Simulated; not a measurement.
# Ti₃Sn: X-ray emission and the states behind it

Ti₃Sn, orthorhombic, space group Cmcm (No. 63), with a = 5.733 Å, b = 10.497 Å and c = 4.741 Å. An r²SCAN calculation by the program (a plane-wave cutoff of 500 eV and 8 × 8 × 8 k-points); the density of states was taken on 10 × 10 × 10 k-points. Each emission line was made from the density of states around the emitting atom, broadened by 0.8 eV (Gaussian, full width), by the core hole's lifetime and by 0.08 eV more for each eV of depth, for the lifetime of the hole that is left in the band, without transition matrix elements; energies count from the Fermi level, not from the core level.

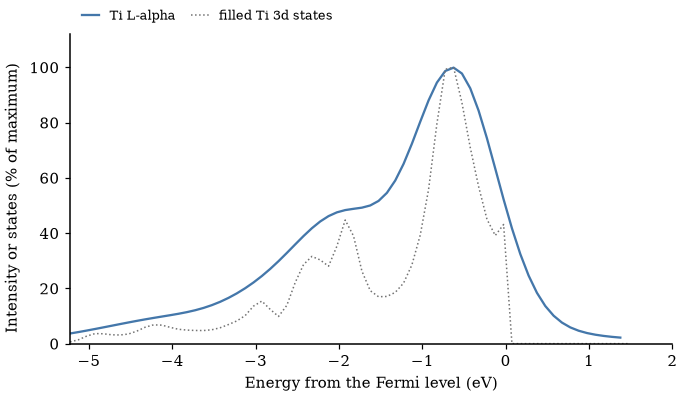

The maximum: Ti L-alpha at −0.7 eV. Each line shows only some of the states around its own atom: Ti L-alpha the d states of Ti.

Spin–orbit coupling is left out; with Sn it would split and shift some states.

Run time: 62 s on 4 threads of Intel Xeon Platinum 8488C (Sapphire Rapids), shared host (SCF, states at listed k-points, bands and DOS, r2SCAN, Ti3Sn, 8 atoms, k-mesh 8×8×8, cutoff 500 eV, dense mesh 10×10×10).
